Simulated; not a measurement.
# Structure of SrMgF₄

SrMgF₄, orthorhombic, space group Cmc2₁ (No. 36), a = 3.942 Å, b = 14.398 Å and c = 5.609 Å. This is the relaxed structure, by r²SCAN.

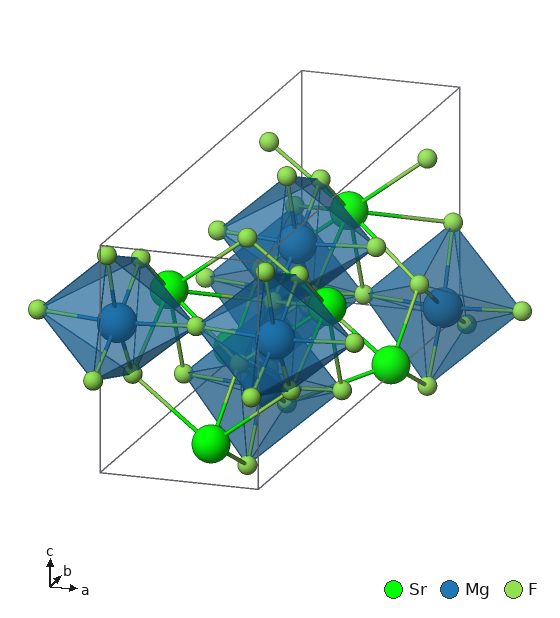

The Mg atoms sit inside the shaded polyhedra. Thin lines mark the conventional cell. Atoms beyond the cell are drawn where they complete the neighbours of those inside.

Around each Sr lie nine F, 2.45–2.90 Å away. Each Mg has six F neighbours, 1.94–2.02 Å away, at the corners of a distorted octahedron. The MgF₆ octahedra share corners with one another. The bonds link all atoms into one three-dimensional net.

With 4 formula units in a cell of 318.4 Å³ the density is 3.92 g/cm³. The structure is taken as given: this run doesn't tell whether it is the form that the compound takes at room conditions.

Measured cost: 2.4 min on 4 threads of Arm Neoverse V1, shared host (cell relaxation, r2SCAN, SrMgF4, 12 atoms, k-mesh 7×7×5, cutoff 500 eV).
